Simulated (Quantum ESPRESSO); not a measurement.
Cs₂AgBiBr₆: band-structure run (part 1 of 2)

System: Cs₂AgBiBr₆ (Fm-3m, 10 atoms in the cell).
Method: Kohn-Sham DFT of a periodic cell, LDA, PseudoDojo 0.4.1 SR LDA standard, no spin polarisation (Quantum ESPRESSO 7.5).

The structure derives from an entry of the Crystallography Open Database.

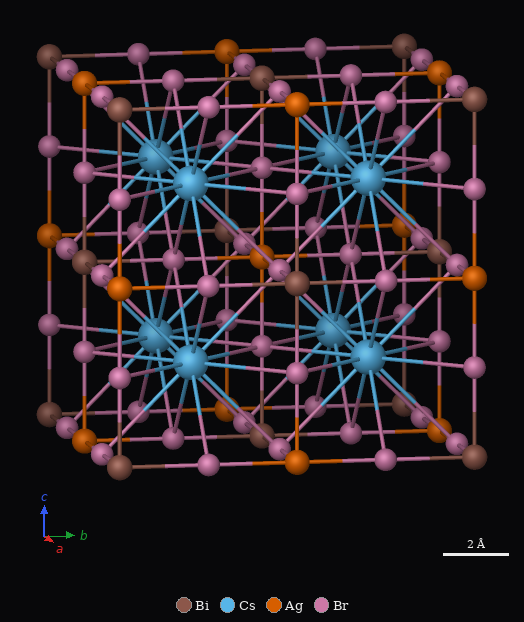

The structure as given in the input (ball-and-stick view of the cell 4 times as large as that of the calculation, set on its symmetry axes, seen slightly off an axis). An atom can appear more than once, as a periodic image.

## Input
```
&CONTROL
  calculation = 'scf'
  prefix = 'pwscf'
  outdir = './tmp'
  pseudo_dir = './pseudo'
  tprnfor = .true.
  tstress = .true.
  disk_io = 'low'
/
&SYSTEM
  ibrav = 0
  nat = 10
  ntyp = 4
  ecutwfc = 86
  nbnd = 61
  occupations = 'smearing'
  smearing = 'fd'
  degauss = 0.00367493
/
&ELECTRONS
  conv_thr = 2d-09
  electron_maxstep = 120
  mixing_beta = 0.5
/
ATOMIC_SPECIES
Bi   208.9804 Bi.upf
Cs   132.9055 Cs.upf
Ag   107.8682 Ag.upf
Br    79.9040 Br.upf
CELL_PARAMETERS angstrom
   0.0000000000    5.6161000000    5.6161000000
   5.6161000000    0.0000000000    5.6161000000
   5.6161000000    5.6161000000    0.0000000000
ATOMIC_POSITIONS crystal
Bi     0.0000000000    0.0000000000    0.0000000000
Cs     0.7500000000    0.7500000000    0.7500000000
Cs     0.2500000000    0.2500000000    0.2500000000
Ag     0.5000000000    0.5000000000    0.5000000000
Br     0.7494500000    0.7494500000    0.2505500000
Br     0.2505500000    0.2505500000    0.7494500000
Br     0.7494500000    0.2505500000    0.2505500000
Br     0.7494500000    0.2505500000    0.7494500000
Br     0.2505500000    0.7494500000    0.7494500000
Br     0.2505500000    0.7494500000    0.2505500000
K_POINTS automatic
4 4 4 0 0 0
```

## File bands.in
```
&CONTROL
  calculation = 'bands'
  prefix = 'pwscf'
  outdir = './tmp'
  pseudo_dir = './pseudo'
  disk_io = 'low'
  verbosity = 'high'
/
&SYSTEM
  ibrav = 0
  nat = 10
  ntyp = 4
  ecutwfc = 86
  nbnd = 61
  occupations = 'smearing'
  smearing = 'fd'
  degauss = 0.00367493
/
&ELECTRONS
  conv_thr = 1d-08
  electron_maxstep = 120
  mixing_beta = 0.5
  diago_full_acc = .true.
  startingwfc = 'random'
/
ATOMIC_SPECIES
Bi   208.9804 Bi.upf
Cs   132.9055 Cs.upf
Ag   107.8682 Ag.upf
Br    79.9040 Br.upf
CELL_PARAMETERS angstrom
   0.0000000000    5.6161000000    5.6161000000
   5.6161000000    0.0000000000    5.6161000000
   5.6161000000    5.6161000000    0.0000000000
ATOMIC_POSITIONS crystal
Bi     0.0000000000    0.0000000000    0.0000000000
Cs     0.7500000000    0.7500000000    0.7500000000
Cs     0.2500000000    0.2500000000    0.2500000000
Ag     0.5000000000    0.5000000000    0.5000000000
Br     0.7494500000    0.7494500000    0.2505500000
Br     0.2505500000    0.2505500000    0.7494500000
Br     0.7494500000    0.2505500000    0.2505500000
Br     0.7494500000    0.2505500000    0.7494500000
Br     0.2505500000    0.7494500000    0.7494500000
Br     0.2505500000    0.7494500000    0.2505500000
K_POINTS crystal
60
 0.0000000000  0.0000000000  0.0000000000 1
 0.0625000000  0.0000000000  0.0625000000 1
 0.1250000000  0.0000000000  0.1250000000 1
 0.1875000000  0.0000000000  0.1875000000 1
 0.2500000000  0.0000000000  0.2500000000 1
 0.3125000000  0.0000000000  0.3125000000 1
 0.3750000000  0.0000000000  0.3750000000 1
 0.4375000000  0.0000000000  0.4375000000 1
 0.5000000000  0.0000000000  0.5000000000 1
 0.5000000000  0.0625000000  0.5625000000 1
 0.5000000000  0.1250000000  0.6250000000 1
 0.5000000000  0.1875000000  0.6875000000 1
 0.5000000000  0.2500000000  0.7500000000 1
 0.4375000000  0.3125000000  0.7500000000 1
 0.3750000000  0.3750000000  0.7500000000 1
 0.3375000000  0.3375000000  0.6750000000 1
 0.3000000000  0.3000000000  0.6000000000 1
 0.2625000000  0.2625000000  0.5250000000 1
 0.2250000000  0.2250000000  0.4500000000 1
 0.1875000000  0.1875000000  0.3750000000 1
 0.1500000000  0.1500000000  0.3000000000 1
 0.1125000000  0.1125000000  0.2250000000 1
 0.0750000000  0.0750000000  0.1500000000 1
 0.0375000000  0.0375000000  0.0750000000 1
 0.0000000000  0.0000000000  0.0000000000 1
 0.0625000000  0.0625000000  0.0625000000 1
 0.1250000000  0.1250000000  0.1250000000 1
 0.1875000000  0.1875000000  0.1875000000 1
 0.2500000000  0.2500000000  0.2500000000 1
 0.3125000000  0.3125000000  0.3125000000 1
 0.3750000000  0.3750000000  0.3750000000 1
 0.4375000000  0.4375000000  0.4375000000 1
 0.5000000000  0.5000000000  0.5000000000 1
 0.5250000000  0.4500000000  0.5250000000 1
 0.5500000000  0.4000000000  0.5500000000 1
 0.5750000000  0.3500000000  0.5750000000 1
 0.6000000000  0.3000000000  0.6000000000 1
 0.6250000000  0.2500000000  0.6250000000 1
 0.5833333333  0.2500000000  0.6666666667 1
 0.5416666667  0.2500000000  0.7083333333 1
 0.5000000000  0.2500000000  0.7500000000 1
 0.5000000000  0.2857142857  0.7142857143 1
 0.5000000000  0.3214285714  0.6785714286 1
 0.5000000000  0.3571428571  0.6428571429 1
 0.5000000000  0.3928571429  0.6071428571 1
 0.5000000000  0.4285714286  0.5714285714 1
 0.5000000000  0.4642857143  0.5357142857 1
 0.5000000000  0.5000000000  0.5000000000 1
 0.4821428571  0.4821428571  0.5357142857 1
 0.4642857143  0.4642857143  0.5714285714 1
 0.4464285714  0.4464285714  0.6071428571 1
 0.4285714286  0.4285714286  0.6428571429 1
 0.4107142857  0.4107142857  0.6785714286 1
 0.3928571429  0.3928571429  0.7142857143 1
 0.3750000000  0.3750000000  0.7500000000 1
 0.6250000000  0.2500000000  0.6250000000 1
 0.5937500000  0.1875000000  0.5937500000 1
 0.5625000000  0.1250000000  0.5625000000 1
 0.5312500000  0.0625000000  0.5312500000 1
 0.5000000000  0.0000000000  0.5000000000 1
```

Run on 2 threads of AMD EPYC (Zen 5), 16 GiB of memory available, shared host.

Run as:
```bash
OMP_NUM_THREADS=1 mpirun -n 2 pw.x -nk 2 -in pw.in > pw.out
OMP_NUM_THREADS=1 mpirun -n 2 pw.x -nk 2 -in bands.in > bands.out
```

## What the program printed
```
This program is part of the open-source Quantum ESPRESSO suite
     for quantum simulation of materials; please cite
         "P. Giannozzi et al., J. Phys.:Condens. Matter 21 395502 (2009);
         "P. Giannozzi et al., J. Phys.:Condens. Matter 29 465901 (2017);
         "P. Giannozzi et al., J. Chem. Phys. 152 154105 (2020);
          URL
     in publications or presentations arising from this work. More details at

     Message from routine setup:
     using ibrav=0 with symmetry is DISCOURAGED, use correct ibrav instead

     K-points division:     npool     =       2
     Subspace diagonalization in iterative solution of the eigenvalue problem:
     a serial algorithm will be used

     G-vector sticks info
     --------------------
     sticks:   dense  smooth     PW     G-vecs:    dense   smooth      PW
     Sum        5353    5353   1417               257923   257923   35749

     Using Slab Decomposition

     bravais-lattice index     =            0
     lattice parameter (alat)  =      15.0089  a.u.
     unit-cell volume          =    2390.7331 (a.u.)^3
     number of atoms/cell      =           10
     number of atomic types    =            4
     number of electrons       =        94.00
     number of Kohn-Sham states=           61
     kinetic-energy cutoff     =      86.0000  Ry
     charge density cutoff     =     344.0000  Ry
     scf convergence threshold =      2.0E-09
     mixing beta               =       0.5000
     number of iterations used =            8  plain     mixing
     Exchange-correlation= SLA  PW   NOGX NOGC
                           (   1   4   0   0   0   0   0)

     celldm(1)=  15.008894  celldm(2)=   0.000000  celldm(3)=   0.000000
     celldm(4)=   0.000000  celldm(5)=   0.000000  celldm(6)=   0.000000

     crystal axes: (cart. coord. in units of alat)
               a(1) = (   0.000000   0.707107   0.707107 )
               a(2) = (   0.707107   0.000000   0.707107 )
               a(3) = (   0.707107   0.707107   0.000000 )

     reciprocal axes: (cart. coord. in units 2 pi/alat)
               b(1) = ( -0.707107  0.707107  0.707107 )
               b(2) = (  0.707107 -0.707107  0.707107 )
               b(3) = (  0.707107  0.707107 -0.707107 )

     PseudoPot. # 1 for Bi read from file:
     Bi.upf
     Pseudo is Norm-conserving + core correction, Zval = 15.0
     Generated using ONCVPSP code by D. R. Hamann
     Using radial grid of 1454 points,  6 beta functions with:
                l(1) =   0
                l(2) =   0
                l(3) =   1
                l(4) =   1
                l(5) =   2
                l(6) =   2

     PseudoPot. # 2 for Cs read from file:
     Cs.upf
     Pseudo is Norm-conserving + core correction, Zval =  9.0
     Generated using ONCVPSP code by D. R. Hamann
     Using radial grid of 2328 points,  8 beta functions with:
                l(1) =   0
                l(2) =   0
                l(3) =   1
                l(4) =   1
                l(5) =   2
                l(6) =   2
                l(7) =   3
                l(8) =   3

     PseudoPot. # 3 for Ag read from file:
     Ag.upf
     Pseudo is Norm-conserving + core correction, Zval = 19.0
     Generated using ONCVPSP code by D. R. Hamann
     Using radial grid of 1484 points,  6 beta functions with:
                l(1) =   0
                l(2) =   0
                l(3) =   1
                l(4) =   1
                l(5) =   2
                l(6) =   2

     PseudoPot. # 4 for Br read from file:
     Br.upf
     Pseudo is Norm-conserving + core correction, Zval =  7.0
     Generated using ONCVPSP code by D. R. Hamann
     Using radial grid of 1084 points,  6 beta functions with:
                l(1) =   0
                l(2) =   0
                l(3) =   1
                l(4) =   1
                l(5) =   2
                l(6) =   2

     atomic species   valence    mass     pseudopotential
     Bi               15.00   208.98040     Bi( 1.00)
     Cs                9.00   132.90550     Cs( 1.00)
     Ag               19.00   107.86820     Ag( 1.00)
     Br                7.00    79.90400     Br( 1.00)

     48 Sym. Ops., with inversion, found

   Cartesian axes

     site n.     atom                  positions (alat units)
         1        Bi     tau(   1) = (   0.0000000   0.0000000   0.0000000  )
         2        Cs     tau(   2) = (   1.0606602   1.0606602   1.0606602  )
         3        Cs     tau(   3) = (   0.3535534   0.3535534   0.3535534  )
         4        Ag     tau(   4) = (   0.7071068   0.7071068   0.7071068  )
         5        Br     tau(   5) = (   0.7071068   0.7071068   1.0598824  )
         6        Br     tau(   6) = (   0.7071068   0.7071068   0.3543312  )
         7        Br     tau(   7) = (   0.3543312   0.7071068   0.7071068  )
         8        Br     tau(   8) = (   0.7071068   1.0598824   0.7071068  )
         9        Br     tau(   9) = (   1.0598824   0.7071068   0.7071068  )
        10        Br     tau(  10) = (   0.7071068   0.3543312   0.7071068  )

     number of k points=     8  Fermi-Dirac smearing, width (Ry)=  0.0037
                       cart. coord. in units 2pi/alat
        k(    1) = (   0.0000000   0.0000000   0.0000000), wk =   0.0312500
        k(    2) = (   0.1767767   0.1767767  -0.1767767), wk =   0.2500000
        k(    3) = (  -0.3535534  -0.3535534   0.3535534), wk =   0.1250000
        k(    4) = (   0.3535534   0.0000000   0.0000000), wk =   0.1875000
        k(    5) = (  -0.1767767  -0.5303301   0.5303301), wk =   0.7500000
        k(    6) = (   0.0000000  -0.3535534   0.3535534), wk =   0.3750000
        k(    7) = (  -0.7071068   0.0000000   0.0000000), wk =   0.0937500
        k(    8) = (  -0.7071068   0.3535534   0.0000000), wk =   0.1875000

     Dense  grid:   257923 G-vectors     FFT dimensions: (  90,  90,  90)

     Initial potential from superposition of free atoms

     starting charge      93.9370, renormalised to      94.0000
     Starting wfcs are   53 randomized atomic wfcs +    8 random wfcs

     Self-consistent Calculation

     iteration #  1     ecut=    86.00 Ry     beta= 0.50
     Davidson diagonalization with overlap
     ethr =  1.00E-02,  avg # of iterations =  6.2

     Threshold (ethr) on eigenvalues was too large:
     Diagonalizing with lowered threshold

     Davidson diagonalization with overlap
     ethr =  2.99E-04,  avg # of iterations =  5.0

     total energy              =    -757.68705014 Ry
     estimated scf accuracy    <       0.28041364 Ry

     iteration #  2     ecut=    86.00 Ry     beta= 0.50
     Davidson diagonalization with overlap
     ethr =  2.98E-04,  avg # of iterations =  3.5

     total energy              =    -757.75751056 Ry
     estimated scf accuracy    <       0.04445230 Ry

     iteration #  3     ecut=    86.00 Ry     beta= 0.50
     Davidson diagonalization with overlap
     ethr =  4.73E-05,  avg # of iterations =  6.6

     total energy              =    -757.76587642 Ry
     estimated scf accuracy    <       0.00539403 Ry

     iteration #  4     ecut=    86.00 Ry     beta= 0.50
     Davidson diagonalization with overlap
     ethr =  5.74E-06,  avg # of iterations =  5.2

     total energy              =    -757.76674144 Ry
     estimated scf accuracy    <       0.00177902 Ry
```

Cost: the LDA band structure behind this (10 atoms in its input) took 17 min on 2 MPI ranks of AMD EPYC 9R45 (Zen 5). The machine was shared with other jobs, which can slow a run.
